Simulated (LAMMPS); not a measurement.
System: C, space group P6_3/mmc (No. 194).

The given structure:
```yaml
crystal:
  lattice:
    - [2.52210, 0.00000, 0.00000]
    - [-1.26105, 2.18420, 0.00000]
    - [0.00000, 0.00000, 12.35570]
  atoms:
    - { symbol: C, position: [0.66667, 0.33333, 0.35417] }
    - { symbol: C, position: [0.33333, 0.66667, 0.85417] }
    - { symbol: C, position: [0.66667, 0.33333, 0.14583] }
    - { symbol: C, position: [0.33333, 0.66667, 0.64583] }
    - { symbol: C, position: [0.66667, 0.33333, 0.47917] }
    - { symbol: C, position: [0.33333, 0.66667, 0.97917] }
    - { symbol: C, position: [0.66667, 0.33333, 0.02083] }
    - { symbol: C, position: [0.33333, 0.66667, 0.52083] }
    - { symbol: C, position: [0.00000, 0.00000, 0.81250] }
    - { symbol: C, position: [0.00000, 0.00000, 0.31250] }
    - { symbol: C, position: [0.00000, 0.00000, 0.68750] }
    - { symbol: C, position: [0.00000, 0.00000, 0.18750] }
```

How it was computed, with LAMMPS 22 Jul 2025 update 4: interatomic potential or force field; energies at scaled volumes of the given cell, shape and fractions fixed unless a setting frees them, counted from the fit's minimum, third-order Birch-Murnaghan fit.

method Tersoff; potentials SiC_Erhart Albe.tersoff.

What does the calculation give for the energy and pressure against volume? The volume takes the values 5.3317, 5.4452, 5.5586, 5.6721, 5.7855, 5.8989, 6.0124 Å³/atom.

A third-order Birch–Murnaghan fit gives V0 = 5.67 Å³/atom, B0 = 446 GPa and B′ = 4.2. The energy is 30.64 meV/atom at volume 5.3317 Å³/atom and 26.47 meV/atom at 6.0124 Å³/atom; the lowest computed point is at volume 5.6721 Å³/atom (0.00 meV/atom), and no other minimum shows. The pressure falls from 30.85 GPa at volume 5.3317 Å³/atom to −23.33 GPa at 6.0124 Å³/atom, and changes sign near 5.67 Å³/atom.

| volume (Å³/atom) | energy (meV/atom) | pressure (GPa) |
| --- | --- | --- |
| 5.3317 | 30.64 | 30.85 |
| 5.4452 | 12.94 | 19.34 |
| 5.5586 | 2.98 | 8.96 |
| 5.6721 | 0.00 | −0.40 |
| 5.7855 | 3.33 | −8.85 |
| 5.8989 | 12.34 | −16.46 |
| 6.0124 | 26.47 | −23.33 |

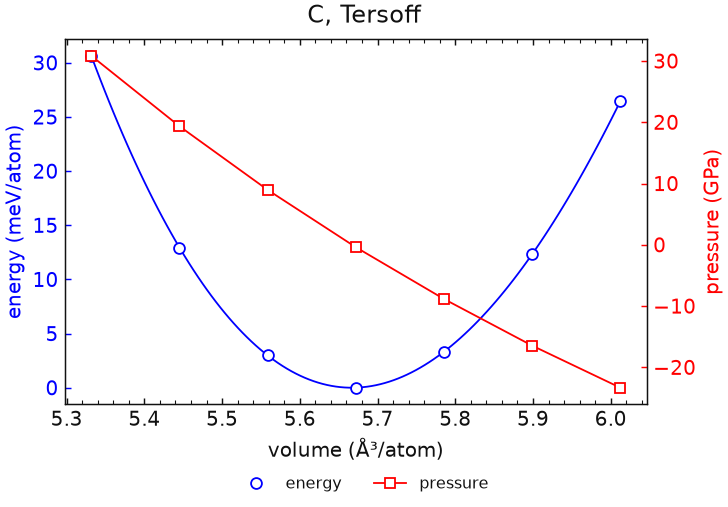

Caveats: shape and atomic fractions are frozen while scaling, which makes layered, chain and framework solids too stiff.

Cost: the LAMMPS run behind this needed 0.09 s (wall time) on one thread of AMD EPYC 9R45 (Zen 5). Command: `lmp -in in.lammps -log none -nocite`. The host was shared with other jobs, which can slow a run.
